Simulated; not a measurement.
# C5H9N: single points with varied inputs

How do the results and run time of C5H9N respond when the settings are drawn wide?

Computed with an electronic-structure code, Gaussian basis. Level: the settings change from run to run.

**1. The molecule**

An earlier PBE0-D4 in a triple-zeta def2 set relaxation fixed the geometry.

SMILES `CC(C)(C)C#N`, 15 atoms, charge 0, spin multiplicity 1.

Atoms are counted from 1 here; the program's logs count them from 0.

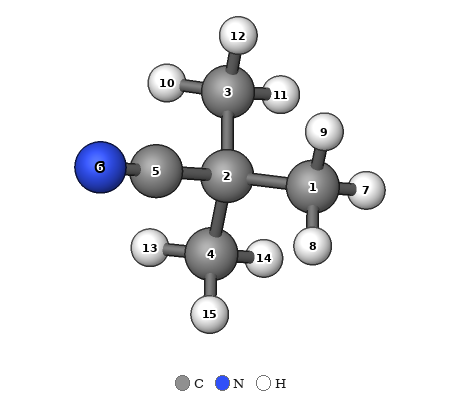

The geometry (carbon grey, nitrogen blue, hydrogen white); atoms are numbered from 1 in the order of the file.

**2. BCCD(T)/x2c-TZVPPall**

This run has relativity set to none.

Contents of in.yaml:

```yaml
crystal:
  periodic: [false, false, false]
  atoms:
    - {symbol: C, position_ang: [-0.571816, -0.560970, 1.249363]}
    - {symbol: C, position_ang: [-0.059400, 0.182614, 0.012921]}
    - {symbol: C, position_ang: [1.470704, 0.150433, -0.032341]}
    - {symbol: C, position_ang: [-0.643240, -0.435132, -1.260584]}
    - {symbol: C, position_ang: [-0.494520, 1.580505, 0.095504]}
    - {symbol: N, position_ang: [-0.835630, 2.676936, 0.160660]}
    - {symbol: H, position_ang: [-0.253763, -1.604916, 1.199253]}
    - {symbol: H, position_ang: [-1.661450, -0.533278, 1.300621]}
    - {symbol: H, position_ang: [-0.173236, -0.121366, 2.165103]}
    - {symbol: H, position_ang: [1.849182, 0.689209, -0.902499]}
    - {symbol: H, position_ang: [1.807281, -0.887072, -0.093901]}
    - {symbol: H, position_ang: [1.899648, 0.600791, 0.864255]}
    - {symbol: H, position_ang: [-0.296654, 0.095415, -2.148894]}
    - {symbol: H, position_ang: [-0.325039, -1.477684, -1.333553]}
    - {symbol: H, position_ang: [-1.733965, -0.406386, -1.246606]}
basis:
  gaussian: {orbitals: x2c-TZVPPall}
hamiltonian: {xc: {name: HF}, pseudopotentials: {relativity: none}}
correlation: {method: bccd_t}
```

The run is started by

```console
$ dft run in.yaml --threads 2 --pin off --events-out ev --progress --plain --max-ram 32768MiB --backend cuda --devices 0, --max-vram 18GiB
```

Output:

```text
Functional definition: HF
  name "HF"
  cite "Fock, Z. Phys. 61, 126 (1930) doi:10.1007/BF01340294"
  parent pbe
  exchange = exact_x
  correlation = 0
1829 factors; integrals over basis functions are off by at most 1.2e-3 eV
mean field evaluation 1: about -6773.7070 eV, gradient 4.2e1 eV
mean field evaluation 2: about -6774.0284 eV, gradient 4.2e1 eV
mean field evaluation 4: about -6778.7605 eV, gradient 7.4e0 eV
mean field evaluation 8: about -6778.9082 eV, gradient 3.9e-1 eV
mean field evaluation 16: about -6773.7075 eV, gradient 4.2e1 eV
mean field -6778.90884673 eV, -249.1203052079 hartree, gradient 2.5e-6 eV, S^2 0.000000; 0 other end points of the search recorded, 0 dependent functions left out
6 core orbitals not correlated: weight in the atoms' cores, before any rotation towards them, 1.000 or more for the frozen orbitals, at most 0.000 for the correlated occupied ones
reference -6778.90884673 eV, -249.1203052079 hartree; 17, 17 occupied and 289, 289 virtual orbitals, 1829 factors
second order -28.29795381 eV of doubles, -0.00000000 eV of singles
cycle   1  -28.54828960 eV  change   -2.5e-1 eV  update   1.2e-1
cycle   2  -29.26046582 eV  change   -7.1e-1 eV  update   3.7e-2
cycle   3  -29.40764341 eV  change   -1.5e-1 eV  update   1.7e-2
cycle   4  -29.41276338 eV  change   -5.1e-3 eV  update   6.6e-3
cycle   5  -29.41129058 eV  change    1.5e-3 eV  update   2.1e-3
cycle   6  -29.41245656 eV  change   -1.2e-3 eV  update   6.4e-4
cycle   7  -29.41271080 eV  change   -2.5e-4 eV  update   1.8e-4
cycle   8  -29.41275416 eV  change   -4.3e-5 eV  update   5.4e-5
cycle   9  -29.41278721 eV  change   -3.3e-5 eV  update   1.5e-5
perturbative correction -1.36415787 eV, -0.0501318771 hartree
WARN: the results are in doubt because the basis set is contracted for relativity, which is off
Total energy: -6809.68579182 eV, -250.2513370784 hartree
In doubt: the basis set is contracted for relativity, which is off
```

It took 29 s on 1 × H100 (card shared with other runs) with 2 threads of AMD EPYC 7R13, shared host; peak host memory 0.86 GiB.

**3. PBE-QIDH/STO-3G**

Changes to in.yaml since step 2:

```diff
@@ -19,4 +19,3 @@
 basis:
-  gaussian: {orbitals: x2c-TZVPPall}
-hamiltonian: {xc: {name: HF}, pseudopotentials: {relativity: none}}
-correlation: {method: bccd_t}
+  gaussian: {orbitals: STO-3G}
+hamiltonian: {xc: {name: PBE-QIDH}}
```

The run is started by

```console
$ dft run in.yaml --threads 2 --pin off --events-out ev --progress --plain --max-ram 32768MiB --backend cpu
```

Output:

```text
Functional definition: PBE-QIDH
  name "PBE-QIDH"
  cite "Brémond, Sancho-García, Pérez-Jiménez & Adamo, J. Chem. Phys. 141, 031101 (2014) doi:10.1063/1.4890314"
  cite "Perdew, Burke & Ernzerhof, Phys. Rev. Lett. 77, 3865 (1996) doi:10.1103/PhysRevLett.77.3865"
  parameter a = 3^(-1/3)
  parameter c = 1/3
  exchange = (1 - a)*pbe_x + a*exact_x
  correlation = (1 - c)*pbe_c + c*(mp2_os + mp2_ss)
550 factors; integrals over basis functions are off by at most 3.0e-5 eV
mean field evaluation 1: about -6716.2762 eV, gradient 3.5e1 eV
mean field evaluation 2: about -6716.4328 eV, gradient 3.4e1 eV
mean field evaluation 4: about -6719.8157 eV, gradient 2.1e0 eV
mean field evaluation 8: about -6719.8324 eV, gradient 3.5e-2 eV
mean field -6719.83239830 eV, -246.9492857717 hartree, gradient 1.6e-6 eV, S^2 0.000000; 0 other end points of the search recorded, 0 dependent functions left out
6 core orbitals not correlated: weight in the atoms' cores, before any rotation towards them, 1.000 or more for the frozen orbitals, at most 0.000 for the correlated occupied ones
reference -6719.83240581 eV, -246.9492860474 hartree; 17, 17 occupied and 16, 16 virtual orbitals, 550 factors
second order -11.20319064 eV of doubles, -0.00000000 eV of singles
Total energy: -6723.56680269 eV, -247.0865226016 hartree
```

Wall time 1.2 s (2 threads of AMD EPYC 7R13, shared host).

**4. SVWN5/def2-TZVPP**

Set apart from the defaults: a grid of angular degree 47.

Changes to in.yaml since step 3:

```diff
@@ -19,3 +19,4 @@
 basis:
-  gaussian: {orbitals: STO-3G}
-hamiltonian: {xc: {name: PBE-QIDH}}
+  gaussian: {orbitals: def2-TZVPP, final_grid: {core_spheres: 20, valence_spheres: 16, degree: 47}}
+hamiltonian: {xc: {name: SVWN5}}
+output: {forces: true}
```

The run is started by

```console
$ dft run in.yaml --threads 2 --pin off --events-out ev --progress --plain --max-ram 32768MiB --backend cuda --devices 0, --max-vram 18GiB
```

Output:

```text
Functional definition: SVWN5
  name "SVWN5"
  cite "Dirac, Proc. Camb. Phil. Soc. 26, 376 (1930) doi:10.1017/S0305004100016108"
  cite "Slater, Phys. Rev. 81, 385 (1951) doi:10.1103/PhysRev.81.385"
  cite "Vosko, Wilk & Nusair, Can. J. Phys. 58, 1200 (1980) doi:10.1139/p80-159"
  exchange = slater_x
  correlation = vwn5_c
1586 factors; their error is unknown
mean field evaluation 1: about -6741.3059 eV, gradient 9.6e1 eV
mean field evaluation 2: about -6713.8710 eV, gradient 1.4e2 eV
mean field evaluation 4: about -6761.5222 eV, gradient 1.6e1 eV
mean field evaluation 8: about -6762.0561 eV, gradient 3.2e-1 eV
mean field evaluation 16: about -6762.0156 eV, gradient 1.1e-2 eV
mean field -6762.01562763 eV, -248.4994908564 hartree, gradient 2.0e-5 eV, S^2 0.000000; 0 other end points of the search recorded, 0 dependent functions left out
the calculation of the forces begins
reference -6762.01566802 eV, -248.4994923408 hartree; 23, 23 occupied and 289, 289 virtual orbitals, 1586 factors
Total energy: -6762.01566802 eV, -248.4994923408 hartree
Atom 0 at    -0.571816    -0.560970     1.249363 Å, force     0.185615     0.285050    -0.455379 eV/Å
Atom 1 at    -0.059400     0.182614     0.012921 Å, force    -0.036793     0.118469     0.006276 eV/Å
Atom 2 at     1.470704     0.150433    -0.032341 Å, force    -0.567580     0.022845     0.017420 eV/Å
Atom 3 at    -0.643240    -0.435132    -1.260584 Å, force     0.211679     0.238626     0.470369 eV/Å
Atom 4 at    -0.494520     1.580505     0.095504 Å, force     0.352080    -1.130030    -0.066087 eV/Å
Atom 5 at    -0.835630     2.676936     0.160660 Å, force    -0.233771     0.750585     0.043997 eV/Å
Atom 6 at    -0.253763    -1.604916     1.199253 Å, force     0.101919    -0.279919    -0.042031 eV/Å
Atom 7 at    -1.661450    -0.533278     1.300621 Å, force    -0.293277     0.013556    -0.002473 eV/Å
Atom 8 at    -0.173236    -0.121366     2.165103 Å, force     0.118233     0.127511     0.236561 eV/Å
Atom 9 at     1.849182     0.689209    -0.902499 Å, force     0.085380     0.145438    -0.240304 eV/Å
Atom 10 at     1.807281    -0.887072    -0.093901 Å, force     0.061573    -0.293975    -0.016408 eV/Å
Atom 11 at     1.899648     0.600791     0.864255 Å, force     0.099232     0.120936     0.248415 eV/Å
Atom 12 at    -0.296654     0.095415    -2.148894 Å, force     0.105073     0.150977    -0.228853 eV/Å
Atom 13 at    -0.325039    -1.477684    -1.333553 Å, force     0.103200    -0.282420     0.007701 eV/Å
Atom 14 at    -1.733965    -0.406386    -1.246606 Å, force    -0.292560     0.012350     0.020797 eV/Å
Dipole moment:     0.254577    -0.818004    -0.048444 e Å
```

Wall time 8.5 s (1 × H100 (card shared with other runs) with 2 threads of AMD EPYC 7R13, shared host); peak host memory 0.84 GiB.

Largest force 1.185 eV/Å, dipole 4.12 D.

**5. PBE0/aug-cc-pVDZ**

This run has multiplicity 3, atoms shaken by 0.15 Å, density fitting with cc-pVTZ-jkfit, the search for lower states set to full.

Contents of in.yaml:

```yaml
crystal:
  periodic: [false, false, false]
  atoms:
    - {symbol: C, position_ang: [-0.369660, -0.456892, 1.180362]}
    - {symbol: C, position_ang: [-0.017457, 0.227586, -0.059150]}
    - {symbol: C, position_ang: [1.479198, 0.261284, -0.023234]}
    - {symbol: C, position_ang: [-0.663172, -0.421405, -1.071315]}
    - {symbol: C, position_ang: [-0.226957, 1.337823, 0.181099]}
    - {symbol: N, position_ang: [-0.934657, 2.741553, 0.280697]}
    - {symbol: H, position_ang: [-0.278846, -1.718024, 1.150430]}
    - {symbol: H, position_ang: [-1.710796, -0.227246, 1.390735]}
    - {symbol: H, position_ang: [-0.405025, -0.506811, 2.104901]}
    - {symbol: H, position_ang: [1.743193, 0.809553, -0.822602]}
    - {symbol: H, position_ang: [1.694505, -0.837392, -0.085790]}
    - {symbol: H, position_ang: [1.836006, 0.772540, 0.803559]}
    - {symbol: H, position_ang: [-0.412358, 0.213915, -2.189981]}
    - {symbol: H, position_ang: [-0.141399, -1.522916, -1.277307]}
    - {symbol: H, position_ang: [-1.844413, -0.788573, -1.429824]}
basis:
  gaussian: {orbitals: aug-cc-pVDZ, fitting: {mean_field: cc-pVTZ-jkfit}}
magnetization: {spin_polarized: true, initial_magnetization: 2}
hamiltonian: {xc: {name: PBE0}}
scf: {lower_state_search: full}
output: {forces: true}
```

The run is started by

```console
$ dft run in.yaml --threads 2 --pin off --events-out ev --progress --plain --max-ram 32768MiB --backend cpu
```

Output:

```text
Functional definition: PBE0
  name "PBE0"
  cite "Adamo & Barone, J. Chem. Phys. 110, 6158 (1999) doi:10.1063/1.478522"
  cite "Perdew, Burke & Ernzerhof, Phys. Rev. Lett. 77, 3865 (1996) doi:10.1103/PhysRevLett.77.3865"
  parent pbe
  parameter a = 0.25
  parameter kappa = 0.804
  parameter beta = 0.06672455060314922
  exchange = (1 - a)*pbe_x(kappa = kappa, mu = beta*pi^2/3) + a*exact_x
  correlation = pbe_c(beta = beta)
744 factors; integrals over basis functions are off by at most 2.3e-1 eV
mean field evaluation 1: about -6775.6564 eV, gradient 6.7e1 eV
mean field evaluation 2: about -6775.6548 eV, gradient 6.7e1 eV
mean field evaluation 4: about -6792.2280 eV, gradient 3.2e1 eV
mean field evaluation 8: about -6798.0349 eV, gradient 7.1e-1 eV
mean field evaluation 16: about -6798.0400 eV, gradient 2.2e-2 eV
mean field evaluation 32: about -6798.5151 eV, gradient 6.2e-6 eV
mean field evaluation 64: about -6798.2246 eV, gradient 5.1e0 eV
mean field evaluation 96: about -6798.5040 eV, gradient 1.2e-1 eV
mean field evaluation 128: about -6798.1053 eV, gradient 7.6e0 eV
mean field evaluation 160: about -6798.4628 eV, gradient 2.8e-1 eV
mean field evaluation 192: about -6798.5151 eV, gradient 2.5e-5 eV
mean field evaluation 224: about -6798.2662 eV, gradient 5.4e0 eV
mean field evaluation 256: about -6798.5151 eV, gradient 6.6e-4 eV
mean field -6798.51511781 eV, -249.8408223806 hartree, gradient 6.2e-6 eV, S^2 2.013003; 12 other end points of the search recorded, 0 dependent functions left out
the calculation of the forces begins
reference -6798.51519305 eV, -249.8408251456 hartree; 24, 22 occupied and 195, 197 virtual orbitals, 744 factors
Total energy: -6798.51519305 eV, -249.8408251456 hartree
Atom 0 at    -0.369660    -0.456892     1.180362 Å, force    -7.036696    -5.896988    -5.158272 eV/Å
Atom 1 at    -0.017457     0.227586    -0.059150 Å, force     4.018374   -17.131252     0.419747 eV/Å
Atom 2 at     1.479198     0.261284    -0.023234 Å, force     0.269779    -4.252107    -0.408691 eV/Å
Atom 3 at    -0.663172    -0.421405    -1.071315 Å, force    -2.616010    -6.061361   -12.517559 eV/Å
Atom 4 at    -0.226957     1.337823     0.181099 Å, force    -7.626991    30.173325     6.787079 eV/Å
Atom 5 at    -0.934657     2.741553     0.280697 Å, force     2.771995    -6.191084    -1.171984 eV/Å
Atom 6 at    -0.278846    -1.718024     1.150430 Å, force    -0.335544     2.861097    -1.052356 eV/Å
Atom 7 at    -1.710796    -0.227246     1.390735 Å, force     3.150074    -1.119831    -1.477078 eV/Å
Atom 8 at    -0.405025    -0.506811     2.104901 Å, force     2.416104     2.035007     9.960005 eV/Å
Atom 9 at     1.743193     0.809553    -0.822602 Å, force     1.776003     1.592049    -3.555285 eV/Å
Atom 10 at     1.694505    -0.837392    -0.085790 Å, force     0.937852     0.814514    -0.018359 eV/Å
Atom 11 at     1.836006     0.772540     0.803559 Å, force     0.751590     0.555311     2.189765 eV/Å
Atom 12 at    -0.412358     0.213915    -2.189981 Å, force    -0.445791    -1.773079     3.080577 eV/Å
Atom 13 at    -0.141399    -1.522916    -1.277307 Å, force    -1.017375     2.597845     0.428160 eV/Å
Atom 14 at    -1.844413    -0.788573    -1.429824 Å, force     2.986635     1.796553     2.494251 eV/Å
Dipole moment:     0.360905    -0.845776    -0.022680 e Å
```

Run time: 82 s. Hardware: 2 threads of AMD EPYC 7R13, shared host; peak memory 0.83 GiB.

Largest force 31.854 eV/Å, dipole 4.42 D, ⟨S²⟩ 2.013.

**6. B2PLYP/cc-pVDZ**

Options: density fitting with cc-pVTZ-jkfit, high accuracy.

Contents of in.yaml:

```yaml
crystal:
  periodic: [false, false, false]
  atoms:
    - {symbol: C, position_ang: [-0.571816, -0.560970, 1.249363]}
    - {symbol: C, position_ang: [-0.059400, 0.182614, 0.012921]}
    - {symbol: C, position_ang: [1.470704, 0.150433, -0.032341]}
    - {symbol: C, position_ang: [-0.643240, -0.435132, -1.260584]}
    - {symbol: C, position_ang: [-0.494520, 1.580505, 0.095504]}
    - {symbol: N, position_ang: [-0.835630, 2.676936, 0.160660]}
    - {symbol: H, position_ang: [-0.253763, -1.604916, 1.199253]}
    - {symbol: H, position_ang: [-1.661450, -0.533278, 1.300621]}
    - {symbol: H, position_ang: [-0.173236, -0.121366, 2.165103]}
    - {symbol: H, position_ang: [1.849182, 0.689209, -0.902499]}
    - {symbol: H, position_ang: [1.807281, -0.887072, -0.093901]}
    - {symbol: H, position_ang: [1.899648, 0.600791, 0.864255]}
    - {symbol: H, position_ang: [-0.296654, 0.095415, -2.148894]}
    - {symbol: H, position_ang: [-0.325039, -1.477684, -1.333553]}
    - {symbol: H, position_ang: [-1.733965, -0.406386, -1.246606]}
basis:
  gaussian: {orbitals: cc-pVDZ, fitting: {mean_field: cc-pVTZ-jkfit}}
hamiltonian: {xc: {name: B2PLYP}}
accuracy: high
```

Launched as before.

Output:

```text
Functional definition: B2PLYP
  name "B2PLYP"
  cite "Grimme, J. Chem. Phys. 124, 034108 (2006) doi:10.1063/1.2148954"
  cite "Becke, Phys. Rev. A 38, 3098 (1988) doi:10.1103/PhysRevA.38.3098"
  cite "Lee, Yang & Parr, Phys. Rev. B 37, 785 (1988) doi:10.1103/PhysRevB.37.785"
  parameter a = 0.53
  parameter c = 0.27
  exchange = (1 - a)*b88_x + a*exact_x
  correlation = (1 - c)*lyp_c + c*(mp2_os + mp2_ss)
744 factors; integrals over basis functions are off by at most 5.4e-2 eV
mean field evaluation 1: about -6801.0872 eV, gradient 4.8e1 eV
mean field evaluation 2: about -6801.0864 eV, gradient 4.8e1 eV
mean field evaluation 4: about -6806.3772 eV, gradient 1.2e1 eV
mean field evaluation 8: about -6806.6848 eV, gradient 1.1e-1 eV
mean field evaluation 16: about -6806.6849 eV, gradient 4.3e-6 eV
mean field -6806.68485309 eV, -250.1410546145 hartree, gradient 3.8e-8 eV, S^2 0.000000; 0 other end points of the search recorded, 0 dependent functions left out
6 core orbitals not correlated: weight in the atoms' cores, before any rotation towards them, 1.000 or more for the frozen orbitals, at most 0.000 for the correlated occupied ones
reference -6806.68488106 eV, -250.1410556422 hartree; 17, 17 occupied and 106, 106 virtual orbitals, 744 factors
second order -28.67637413 eV of doubles, -0.00000000 eV of singles
Total energy: -6814.42750207 eV, -250.4255917164 hartree
```

Run time: 5.5 s. Hardware: 2 threads of AMD EPYC 7R13, shared host; peak memory 0.28 GiB.

**7. wPBEh/cc-pVTZ-DK**

Options: atoms shaken by 0.15 Å.

Contents of in.yaml:

```yaml
crystal:
  periodic: [false, false, false]
  atoms:
    - {symbol: C, position_ang: [-0.404426, -0.703193, 1.285176]}
    - {symbol: C, position_ang: [0.159211, 0.362131, 0.073017]}
    - {symbol: C, position_ang: [1.332178, 0.483697, -0.061284]}
    - {symbol: C, position_ang: [-0.697211, -0.538855, -1.304029]}
    - {symbol: C, position_ang: [-0.649962, 1.810698, 0.266674]}
    - {symbol: N, position_ang: [-0.493685, 3.054708, 0.414958]}
    - {symbol: H, position_ang: [-0.381441, -1.595717, 1.450174]}
    - {symbol: H, position_ang: [-1.481199, -0.229489, 1.306548]}
    - {symbol: H, position_ang: [-0.185027, -0.331935, 2.133188]}
    - {symbol: H, position_ang: [1.959162, 0.734124, -0.789090]}
    - {symbol: H, position_ang: [1.993059, -0.910811, -0.289344]}
    - {symbol: H, position_ang: [2.036083, 0.607802, 0.693506]}
    - {symbol: H, position_ang: [-0.180323, 0.027298, -2.069557]}
    - {symbol: H, position_ang: [-0.437279, -1.448614, -1.242042]}
    - {symbol: H, position_ang: [-1.639370, -0.401125, -1.150714]}
basis:
  gaussian: {orbitals: cc-pVTZ-DK}
hamiltonian: {xc: {name: wPBEh}}
output: {forces: true}
```

The run is started by

```console
$ dft run in.yaml --threads 2 --pin off --events-out ev --progress --plain --max-ram 32768MiB --backend cuda --devices 0, --max-vram 18GiB
```

Output:

```text
Functional definition: wPBEh
  name "wPBEh"
  cite "Heyd, Scuseria & Ernzerhof, J. Chem. Phys. 118, 8207 (2003) doi:10.1063/1.1564060"
  cite "Krukau, Vydrov, Izmaylov & Scuseria, J. Chem. Phys. 125, 224106 (2006) doi:10.1063/1.2404663"
  cite "Heyd & Scuseria, J. Chem. Phys. 120, 7274 (2004) doi:10.1063/1.1668634"
  cite "Ernzerhof & Perdew, J. Chem. Phys. 109, 3313 (1998) doi:10.1063/1.476928"
  cite "Perdew, Burke & Ernzerhof, Phys. Rev. Lett. 77, 3865 (1996) doi:10.1103/PhysRevLett.77.3865"
  parent pbe
  parameter a = 0.25
  parameter omega = 0.11/bohr
  exchange = wpbe_x - a*pbe_x_sr(omega) + a*exact_x_sr(omega)
  correlation = pbe_c
1588 factors; their error is unknown
126 factors; integrals over basis functions are off by at most 3.3e-7 eV
mean field evaluation 1: about -6791.6451 eV, gradient 8.6e1 eV
mean field evaluation 2: about -6776.0860 eV, gradient 1.1e2 eV
mean field evaluation 4: about -6808.2424 eV, gradient 1.5e1 eV
mean field evaluation 8: about -6808.7266 eV, gradient 1.4e-1 eV
mean field evaluation 16: about -6808.7164 eV, gradient 7.4e-3 eV
mean field -6808.71639130 eV, -250.2157122665 hartree, gradient 3.1e-5 eV, S^2 0.000000; 0 other end points of the search recorded, 0 dependent functions left out
the calculation of the forces begins
reference -6808.71643096 eV, -250.2157137241 hartree; 23, 23 occupied and 283, 283 virtual orbitals, 1588 factors
Total energy: -6808.71643096 eV, -250.2157137241 hartree
Relativity: scalar
Atom 0 at    -0.404426    -0.703193     1.285176 Å, force    -4.553092    12.773852    -6.566632 eV/Å
Atom 1 at     0.159211     0.362131     0.073017 Å, force   -22.837591    -5.328457     1.823133 eV/Å
Atom 2 at     1.332178     0.483697    -0.061284 Å, force    19.487874    -3.832624    -0.893497 eV/Å
Atom 3 at    -0.697211    -0.538855    -1.304029 Å, force     5.753693     8.285498     0.957556 eV/Å
Atom 4 at    -0.649962     1.810698     0.266674 Å, force     3.692753     6.360222     0.808602 eV/Å
Atom 5 at    -0.493685     3.054708     0.414958 Å, force    -1.765262    -8.762530    -1.074258 eV/Å
Atom 6 at    -0.381441    -1.595717     1.450174 Å, force     0.666454   -10.700815    -0.245113 eV/Å
Atom 7 at    -1.481199    -0.229489     1.306548 Å, force     1.288140    -1.902217    -0.213139 eV/Å
Atom 8 at    -0.185027    -0.331935     2.133188 Å, force     2.627133     3.111334     6.252296 eV/Å
Atom 9 at     1.959162     0.734124    -0.789090 Å, force     1.208100     2.292738    -4.325632 eV/Å
Atom 10 at     1.993059    -0.910811    -0.289344 Å, force    -1.918121     2.792926     0.603118 eV/Å
Atom 11 at     2.036083     0.607802     0.693506 Å, force     0.542861     0.747569     2.628334 eV/Å
Atom 12 at    -0.180323     0.027298    -2.069557 Å, force    -0.732527    -0.338797    -0.803675 eV/Å
Atom 13 at    -0.437279    -1.448614    -1.242042 Å, force     2.296411    -6.678248     0.587694 eV/Å
Atom 14 at    -1.639370    -0.401125    -1.150714 Å, force    -5.756826     1.179550     0.461212 eV/Å
Dipole moment:     0.265186    -0.767470    -0.075649 e Å
```

Wall time 19 s (1 × H100 (card shared with other runs) with 2 threads of AMD EPYC 7R13, shared host); peak host memory 0.96 GiB.

Largest force 23.522 eV/Å, dipole 3.92 D.

(Part 1 of 2 ends here.)
